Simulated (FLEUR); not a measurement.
## Anisotropy and exchange couplings of Li2MnO2 with FLEUR

One state of Li2MnO2 is converged without symmetry. Force theorems then give its anisotropy and exchange couplings.

Program: FLEUR MaX-R8.1. Level of theory: PBE; all-electron FLAPW, Dirac cores, scalar-relativistic bands. Results are calculated unless marked as measured.

## (1) The starting structure

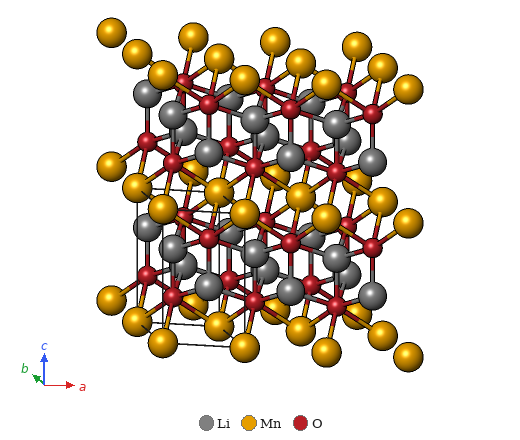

The starting structure, seen slightly off an axis (lithium grey, manganese orange, oxygen red). 3×2×2 cells are drawn. Bonds to atoms that aren't drawn are left out. Some periodic images of atoms are drawn too.

Structure file:

```xyz
5
Lattice="3.1950 0.0000 0.0000 -1.5975 2.7670 0.0000 0.0000 0.0000 5.3030" Properties=species:S:1:pos:R:3 pbc="T T T"
Li    1.5975    0.9223    2.0735
Li    0.0000    1.8446    3.2295
Mn    0.0000    0.0000    0.0000
O     0.0000    1.8446    1.3204
O     1.5975    0.9223    3.9826
```

## (2) Self-consistent state

The force theorems are single passes in this state's potential, so it has to be converged first.

No symmetry is used, so that later steps may turn the spins freely; k and −k are joined. inpgen writes inp.xml from crystal.txt; cutoffs, mixing, functional, smearing and local orbitals are then set in the file. The k list scf (kpts.xml, not shown) is a Γ-centred 6×6×6 mesh; where the ranks do not divide the number of points, some are split in two of half the weight.

inp.xml

```
<?xml version="1.0" encoding="UTF-8" standalone="no"?>
<fleurInput fleurInputVersion="0.39">
   <comment>
      Li2MnO2
   </comment>
   <calculationSetup>
      <cutoffs Kmax="3.6" Gmax="10.8" GmaxXC="10.8" numbands="0"/>
      <scfLoop itmax="90" minDistance="0.00002" maxIterBroyd="15" imix="Anderson" alpha="0.05" precondParam="0.0" spinf="2.0" sdNocoIR="T"/>
      <coreElectrons ctail="F" frcor="F" kcrel="0" coretail_lmax="0"/>
      <xcFunctional name="pbe" relativisticCorrections="F"/>
      <magnetism jspins="2" l_noco="F" l_ss="F">
         <qss>0.0 0.0 0.0</qss>
         <mtNocoParams l_mperp="F" l_mtNocoPot="F" l_relaxSQA="F" mag_mixing_scheme="0" mix_RelaxWeightOffD="1.0" l_constrained="F" mix_constr="1.0"/>
         <sourceFreeMag l_sourceFree="F" l_scaleMag="F" mag_scale="1.0"/>
      </magnetism>
      <soc l_soc="F" theta="0.0" phi="0.0" spav="F"/>
      <expertModes spex="0" secvar="F"/>
      <geometryOptimization l_f="F" forcealpha="1.0" forcemix="BFGS" epsdisp="0.00001" epsforce="0.00001"/>
      <ldaU l_linMix="F" mixParam="0.05" spinf="1.0"/>
   </calculationSetup>
   <cell>
      <bzIntegration valenceElectrons="29.0" mode="hist" fermiSmearingEnergy="0.0055124">
         <kPointListSelection listName="scf"/>
         <xi:include xmlns:xi="http://www.w3.org/2001/XInclude" href="kpts.xml"> </xi:include>
      </bzIntegration>
      <xi:include xmlns:xi="http://www.w3.org/2001/XInclude" href="sym.xml"> </xi:include>
      <bulkLattice scale="1.0">
         <bravaisMatrix>
            <row-1>    6.0376749681158968     0.0000000000000000     0.0000000000000000</row-1>
            <row-2>   -3.0188374840484995     5.2287799021818779     0.0000000000000000</row-2>
            <row-3>    0.0000000000000000     0.0000000000000000    10.0212176387538001</row-3>
         </bravaisMatrix>
      </bulkLattice>
   </cell>
   <atomSpecies>
      <species name="Lithium (Li)" element="Li" atomicNumber="3">
         <mtSphere radius="1.76" gridPoints="583" logIncrement="0.017"/>
         <atomicCutoffs lmax="6" lnonsphr="4"/>
         <electronConfig flipSpins="F">
            <coreConfig>(1s1/2)</coreConfig>
            <valenceConfig>(2s1/2)</valenceConfig>
            <stateOccupation state="(2s1/2)" spinUp="0.500000" spinDown="0.500000"/>
         </electronConfig>
         <energyParameters s="2" p="2" d="3" f="4"/>
      </species>
      <species name="Manganese 4.501" element="Mn" atomicNumber="25">
         <mtSphere radius="2.42" gridPoints="801" logIncrement="0.015"/>
         <atomicCutoffs lmax="10" lnonsphr="8"/>
         <electronConfig flipSpins="F">
            <coreConfig>(1s1/2) (2s1/2) (2p1/2) (2p3/2)</coreConfig>
            <valenceConfig>(3s1/2) (3p1/2) (3p3/2) (4s1/2) (3d3/2) (3d5/2)</valenceConfig>
            <stateOccupation state="(3d3/2)" spinUp="1.7505" spinDown="0.2495"/>
            <stateOccupation state="(3d5/2)" spinUp="3.0" spinDown="0.0"/>
         </electronConfig>
         <energyParameters s="4" p="4" d="3" f="4"/>
         <lo type="SCLO" l="0" n="3" eDeriv="0"/>
         <lo type="SCLO" l="1" n="3" eDeriv="0"/>
      </species>
      <species name="Oxygen (O)" element="O" atomicNumber="8">
         <mtSphere radius="1.76" gridPoints="583" logIncrement="0.018"/>
         <atomicCutoffs lmax="6" lnonsphr="4"/>
         <electronConfig flipSpins="F">
            <coreConfig>(1s1/2)</coreConfig>
            <valenceConfig>(2s1/2) (2p1/2) (2p3/2)</valenceConfig>
            <stateOccupation state="(2p1/2)" spinUp="0.666667" spinDown="0.666667"/>
            <stateOccupation state="(2p3/2)" spinUp="1.333333" spinDown="1.333333"/>
         </electronConfig>
         <energyParameters s="2" p="2" d="3" f="4"/>
      </species>
   </atomSpecies>
   <atomGroups>
      <atomGroup species="Lithium (Li)">
         <relPos label="                   1">-1.000/3.000 1.000/3.000 .3910000000</relPos>
         <force calculate="T" relaxXYZ="TTT"/>
         <nocoParams  alpha="0.0" beta="0.0"/>
      </atomGroup>
      <atomGroup species="Lithium (Li)">
         <relPos label="                   2">1.000/3.000 -1.000/3.000 -.3910000000</relPos>
         <force calculate="T" relaxXYZ="TTT"/>
         <nocoParams  alpha="0.0" beta="0.0"/>
      </atomGroup>
      <atomGroup species="Manganese 4.501">
         <relPos label="                   3">.0000000000 .0000000000 .0000000000</relPos>
         <force calculate="T" relaxXYZ="TTT"/>
         <nocoParams  alpha="0.0" beta="0.0"/>
      </atomGroup>
      <atomGroup species="Oxygen (O)">
         <relPos label="                   4">1.000/3.000 -1.000/3.000 .2490000000</relPos>
         <force calculate="T" relaxXYZ="TTT"/>
         <nocoParams  alpha="0.0" beta="0.0"/>
      </atomGroup>
      <atomGroup species="Oxygen (O)">
         <relPos label="                   5">-1.000/3.000 1.000/3.000 -.2490000000</relPos>
         <force calculate="T" relaxXYZ="TTT"/>
         <nocoParams  alpha="0.0" beta="0.0"/>
      </atomGroup>
   </atomGroups>
   <output dos="F" band="F" slice="F">
      <bandDOS minEnergy="-.5*Htr" maxEnergy="0.5*Htr" sigma="0.015" storeEVData="T"/>
      <plotting iplot="0" polar="F">
         <plot TwoD="T" vec1="  1.0  0.0  0.0" vec2="  0.0  1.0  0.0" vec3="  0.0  0.0  1.0" zero="  0.0  0.0  0.0" file="plot"/>
      </plotting>
      <moessbauerParams electricFieldGradient="F" isomerShift="F" coreHyperfine="F" valenceHyperfine="F"/>
   </output>
</fleurInput>
```

crystal.txt

```
Li2MnO2
&input film=F cartesian=F /
3.19500000001  0.00000000000  0.00000000000
-1.59750000000  2.76695116510  0.00000000000
0.00000000000  0.00000000000  5.30300000000
1.8897261246
1.0 1.0 1.0

5
3 0.66666666667  0.33333333333  0.39100000000
3 0.33333333333  0.66666666667  0.60900000000
25 0.00000000000  0.00000000000  0.00000000000 : 4.501
8 0.33333333333  0.66666666667  0.24900000000
8 0.66666666667  0.33333333333  0.75100000000

&kpt div1=6 div2=6 div3=6 gamma=T /
```

Command:

```sh
> OMP_NUM_THREADS=1 inpgen -f crystal.txt -nosym -noco > inpgen.log  # inp.xml is then edited as shown
> OMP_NUM_THREADS=1 mpirun -n 4 fleur_MPI > fleur.log
```

The log of the run:

```text
Welcome to FLEUR        (www.flapw.de)
      MaX-Release 8.1          (www.max-centre.eu)

 ========== k-point set info ==========
 Selected k-point list: scf
 k-point list type: mesh
 0 x 0 x 0
 Number of k points: 112

 ------------Calculation Setup---------------------------
 Number of MPI-tasks      :            4
 Number of PE/node        :            4
 Number of OMP-threads    :            1
 k-points in parallel     :            4
 pe's per k-point         :            1
 No of k-point loops      :           28
 Eigenvalue solver        :       lapack
 Number of basis functions:          290
 Approximate size of matrices (H+S) per k-point:         0.003 GB
 --------------------------------------------------------
 Complex matrix made real
 Complex matrix made real
Nuclear radius smaller than smallest radial mesh point for atom type 1 -- skipping its core isomer shift
Nuclear radius smaller than smallest radial mesh point for atom type 2 -- skipping its core isomer shift
 Iteration:     1   Distance:      21.12794574 me/bohr^3
Nuclear radius smaller than smallest radial mesh point for atom type 1 -- skipping its core isomer shift
Nuclear radius smaller than smallest radial mesh point for atom type 2 -- skipping its core isomer shift
 Iteration:     2   Distance:      17.69299472 me/bohr^3
Nuclear radius smaller than smallest radial mesh point for atom type 1 -- skipping its core isomer shift
Nuclear radius smaller than smallest radial mesh point for atom type 2 -- skipping its core isomer shift
 Iteration:     3   Distance:       7.26303359 me/bohr^3
Nuclear radius smaller than smallest radial mesh point for atom type 1 -- skipping its core isomer shift
Nuclear radius smaller than smallest radial mesh point for atom type 2 -- skipping its core isomer shift
 Iteration:     4   Distance:       6.43622315 me/bohr^3
Nuclear radius smaller than smallest radial mesh point for atom type 1 -- skipping its core isomer shift
Nuclear radius smaller than smallest radial mesh point for atom type 2 -- skipping its core isomer shift
 Iteration:     5   Distance:       3.04414598 me/bohr^3
Nuclear radius smaller than smallest radial mesh point for atom type 1 -- skipping its core isomer shift
Nuclear radius smaller than smallest radial mesh point for atom type 2 -- skipping its core isomer shift
 Iteration:     6   Distance:       1.22396586 me/bohr^3
Nuclear radius smaller than smallest radial mesh point for atom type 1 -- skipping its core isomer shift
Nuclear radius smaller than smallest radial mesh point for atom type 2 -- skipping its core isomer shift
 Iteration:     7   Distance:       0.54795055 me/bohr^3
Nuclear radius smaller than smallest radial mesh point for atom type 1 -- skipping its core isomer shift
Nuclear radius smaller than smallest radial mesh point for atom type 2 -- skipping its core isomer shift
 Iteration:     8   Distance:       0.34114041 me/bohr^3
Nuclear radius smaller than smallest radial mesh point for atom type 1 -- skipping its core isomer shift
Nuclear radius smaller than smallest radial mesh point for atom type 2 -- skipping its core isomer shift
 Iteration:     9   Distance:       0.21365237 me/bohr^3
Nuclear radius smaller than smallest radial mesh point for atom type 1 -- skipping its core isomer shift
Nuclear radius smaller than smallest radial mesh point for atom type 2 -- skipping its core isomer shift
 Iteration:    10   Distance:       0.06619545 me/bohr^3
Nuclear radius smaller than smallest radial mesh point for atom type 1 -- skipping its core isomer shift
Nuclear radius smaller than smallest radial mesh point for atom type 2 -- skipping its core isomer shift
 Iteration:    11   Distance:       0.05484507 me/bohr^3
Nuclear radius smaller than smallest radial mesh point for atom type 1 -- skipping its core isomer shift
Nuclear radius smaller than smallest radial mesh point for atom type 2 -- skipping its core isomer shift
 Iteration:    12   Distance:       0.01085328 me/bohr^3
Nuclear radius smaller than smallest radial mesh point for atom type 1 -- skipping its core isomer shift
Nuclear radius smaller than smallest radial mesh point for atom type 2 -- skipping its core isomer shift
 Iteration:    13   Distance:       0.01049325 me/bohr^3
Nuclear radius smaller than smallest radial mesh point for atom type 1 -- skipping its core isomer shift
Nuclear radius smaller than smallest radial mesh point for atom type 2 -- skipping its core isomer shift
 Iteration:    14   Distance:       0.00160712 me/bohr^3
Nuclear radius smaller than smallest radial mesh point for atom type 1 -- skipping its core isomer shift
Nuclear radius smaller than smallest radial mesh point for atom type 2 -- skipping its core isomer shift
 Iteration:    15   Distance:       0.00036809 me/bohr^3
Nuclear radius smaller than smallest radial mesh point for atom type 1 -- skipping its core isomer shift
Nuclear radius smaller than smallest radial mesh point for atom type 2 -- skipping its core isomer shift
 Iteration:    16   Distance:       0.00034547 me/bohr^3
Nuclear radius smaller than smallest radial mesh point for atom type 1 -- skipping its core isomer shift
Nuclear radius smaller than smallest radial mesh point for atom type 2 -- skipping its core isomer shift
 Iteration:    17   Distance:       0.00008011 me/bohr^3
Nuclear radius smaller than smallest radial mesh point for atom type 1 -- skipping its core isomer shift
Nuclear radius smaller than smallest radial mesh point for atom type 2 -- skipping its core isomer shift
 Iteration:    18   Distance:       0.00001917 me/bohr^3

 ********************************************************************
 Run finished successfully
 Stop message:
   all done
 ********************************************************************

--- out.xml (last complete iteration) ---
<iteration numberForCurrentRun="   18" overallNumber="   18">
         [... left out ...]
         <bandgap value="1.2577552892" units="eV"/>
         <sumValenceSingleParticleEnergies value="-15.5693276259" units="Htr"/>
         <FermiEnergy value="0.2087974462" units="Htr"/>
         <valenceDensity>
            <mtCharges spin="1">
               <mtCharge atomType="1" total="0.1372254" s="0.0374850" p="0.0812829" d="0.0150698" f="0.0027112"/>
               <mtCharge atomType="2" total="0.1372254" s="0.0374850" p="0.0812829" d="0.0150698" f="0.0027112"/>
               <mtCharge atomType="3" total="9.0481840" s="1.1283022" p="3.1338323" d="4.7550155" f="0.0236832"/>
               <mtCharge atomType="4" total="2.8691277" s="0.8476057" p="2.0132150" d="0.0068716" f="0.0011543"/>
               <mtCharge atomType="5" total="2.8691277" s="0.8476057" p="2.0132150" d="0.0068716" f="0.0011543"/>
            </mtCharges>
            <mtCharges spin="2">
               <mtCharge atomType="1" total="0.1299787" s="0.0356511" p="0.0775086" d="0.0137738" f="0.0024344"/>
               <mtCharge atomType="2" total="0.1299787" s="0.0356511" p="0.0775086" d="0.0137738" f="0.0024344"/>
               <mtCharge atomType="3" total="4.5430164" s="1.1005287" p="3.1146951" d="0.2994840" f="0.0213506"/>
               <mtCharge atomType="4" total="2.7347017" s="0.8349968" p="1.8980373" d="0.0013671" f="0.0002501"/>
               <mtCharge atomType="5" total="2.7347017" s="0.8349968" p="1.8980373" d="0.0013671" f="0.0002501"/>
            </mtCharges>
            <spinDependentCharge spin="1" total="16.9965727" interstitial="1.9356823" mtSpheres="15.0608903"/>
            <spinDependentCharge spin="2" total="12.0034273" interstitial="1.7310501" mtSpheres="10.2723772"/>
            <totalCharge value="29.0000000000"/>
         </valenceDensity>
         [... left out ...]
         <allElectronCharges>
            <spinDependentCharge spin="1" total="25.9965727" interstitial="1.9560643" mtSpheres="24.0405084"/>
            <spinDependentCharge spin="2" total="21.0034273" interstitial="1.7514139" mtSpheres="19.2520135"/>
            <totalCharge value="47.0000000032"/>
         </allElectronCharges>
         <magneticMomentsInMTSpheres units="muBohr">
            <globalMagMoment atomType="1" vec="0.00000   0.00000   0.00724"/>
            <localMagMoment atomType="1" vec="0.00000   0.00000   0.00724"/>
            <globalMagMoment atomType="2" vec="0.00000   0.00000   0.00724"/>
            <localMagMoment atomType="2" vec="0.00000   0.00000   0.00724"/>
            <globalMagMoment atomType="3" vec="0.00000   0.00000   4.50517"/>
            <localMagMoment atomType="3" vec="0.00000   0.00000   4.50517"/>
            <globalMagMoment atomType="4" vec="0.00000   0.00000   0.13443"/>
            <localMagMoment atomType="4" vec="0.00000   0.00000   0.13443"/>
            <globalMagMoment atomType="5" vec="0.00000   0.00000   0.13443"/>
            <localMagMoment atomType="5" vec="0.00000   0.00000   0.13443"/>
         </magneticMomentsInMTSpheres>
         <moessbauerParams unitsHFF="kG" unitsIS="e/bohr^3" unitsEFG="Htr/bohr^2">
         </moessbauerParams>
         <totalEnergy value="    -1324.3452315492" units="Htr">
            <sumOfEigenvalues value="     -756.5252937450">
               <coreElectrons value="-740.9559661190"/>
               <valenceElectrons value="-15.5693276259"/>
            </sumOfEigenvalues>
            <densityCoulombPotentialIntegral value="-2000.0116295536"/>
            <densityEffectivePotentialIntegral value="-2094.9769169592"/>
            <chargeDenXCDenIntegral value="-73.3815893018"/>
            <FockExchangeEnergyValence value="0.0000000000"/>
            <FockExchangeEnergyCore value="0.0000000000"/>
            <atomTypeDependentContributions atomType="1">
               <electronNucleiInteractionDifferentMTs value="8.3628023975"/>
               <MadelungTerm value="-0.8434882452"/>
            </atomTypeDependentContributions>
            <atomTypeDependentContributions atomType="2">
               <electronNucleiInteractionDifferentMTs value="8.3628023975"/>
               <MadelungTerm value="-0.8434882452"/>
            </atomTypeDependentContributions>
            <atomTypeDependentContributions atomType="3">
               <electronNucleiInteractionDifferentMTs value="1379.7494105286"/>
               <MadelungTerm value="-9.4017706418"/>
            </atomTypeDependentContributions>
            <atomTypeDependentContributions atomType="4">
               <electronNucleiInteractionDifferentMTs value="89.1430595451"/>
               <MadelungTerm value="-1.7797845695"/>
            </atomTypeDependentContributions>
            <atomTypeDependentContributions atomType="5">
               <electronNucleiInteractionDifferentMTs value="89.1430595451"/>
               <MadelungTerm value="-1.7797845695"/>
            </atomTypeDependentContributions>
            <tkbTimesEntropy value="0.0002377181"/>
            <freeEnergy value="-1324.3454692672"/>
            <extrapolationTo0K value="-1324.3453504082"/>
         </totalEnergy>
         <densityConvergence units="me/bohr^3">
            <chargeDensity spin="1" distance="0.0000136492"/>
            <chargeDensity spin="2" distance="0.0000128850"/>
            <overallChargeDensity distance="0.0000183582"/>
            <spinDensity distance="0.0000191736"/>
         </densityConvergence>
      </iteration>
```

Run time: 58 s. Hardware: 4 MPI ranks of Arm Neoverse V2, shared host; peak memory 0.8 GiB.

Spin moment in the muffin-tin sphere by atom:

```tsv
atom	spin moment in the muffin-tin sphere (μB)
Li1	0.01
Li2	0.01
Mn3	4.51
O4	0.13
O5	0.13
```

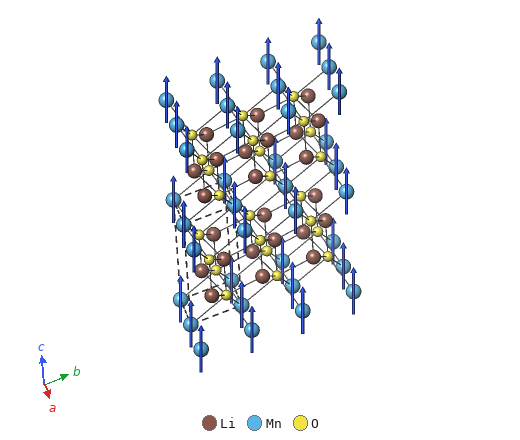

Spin moment in the muffin-tin sphere as arrows, the longest 4.51 μB. Up and down stand for the sign. Arrows give size and sign along the axis of quantisation, drawn up and down the page. Bonds to atoms that aren't drawn are left out. 2×3×2 cells are drawn. Some periodic images of atoms are drawn too.

Read from the output:

| Quantity | Value |
| --- | --- |
| free energy | -36037.2761 eV |
| program's band gap on this mesh (in a metal only a level spacing) | 1.258 eV |
| magnetization | 4.993 μB |
| final state | ferromagnetic |

After 18 cycles the largest moment stands at 4.51 μB.

(Continued in part 2 of 2.)

[Logs and program files are shortened in this print: banners, set-up blocks, solver, clock and traceback lines can be left out without a mark of their own.]

[Logs are printed without paths, hosts, clocks, repeated set-up lines and the standing remarks that a program may print on its own settings, such as how far it seeks lower states.]

[Hosts, paths, dates, database ids (printed as entryN), source tags and the programs' standing remarks are cut or masked in the printed files.]

[Where a cell is said to come from a database of computed structures, the database is the Materials Project.]
